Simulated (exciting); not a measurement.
```
Ge
1.0
     3.26654   -4.00068    2.30980
     3.26654    4.00068    2.30980
    -3.26654    0.00000    4.61959
Ge
8
Cartesian
  1.6333 -2.0003 1.1549
  1.6333 0.0000 4.6196
  -1.6333 0.0000 2.3098
  1.6333 2.0003 1.1549
  2.4499 -2.0003 3.4647
  2.4499 0.0000 6.9294
  -0.8166 0.0000 4.6196
  2.4499 2.0003 3.4647
```

Space group Fd-3m; spin-polarised.

Method: Kohn-Sham DFT of a periodic cell, revPBE with TS, all-electron LAPW+lo, shipped species files (exciting sodium).

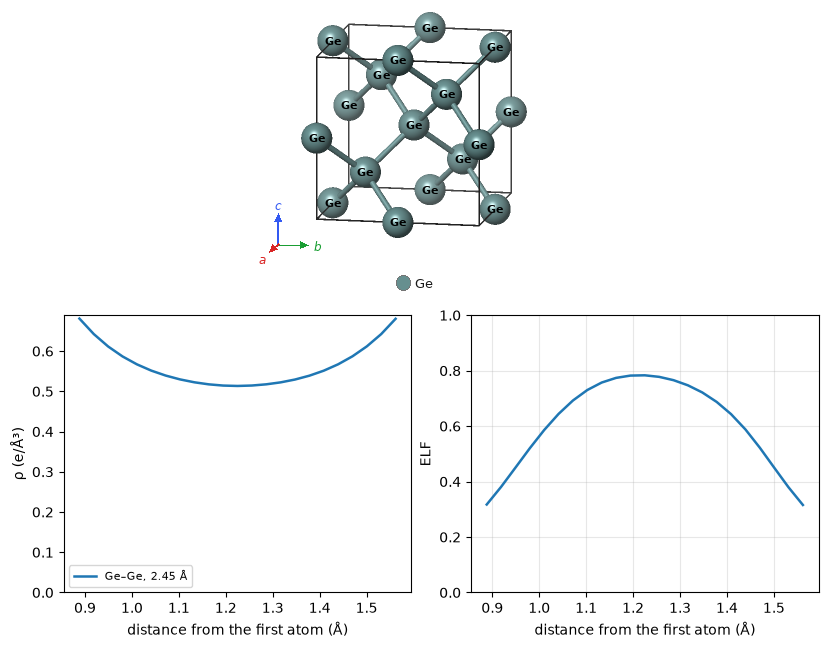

Ge. Electron density and electron localisation function along straight lines between neighbouring atoms. The curves leave out the atomic cores. The structure is drawn too.

Q: What can be read from the curves?

A: Ge–Ge (2.45 Å): the density is about 0.51 e/Å³ at the midpoint; the ELF peaks at about 0.80 between the atoms; a shared electron pair.

Time and hardware: the exciting run behind this (2 atoms in its input) needed 3.4 min (wall time) on one thread of Intel Xeon Platinum 8488C (Sapphire Rapids). Launch command: `OMP_NUM_THREADS=1 exciting_smp`. The host was shared, so the time is rough.
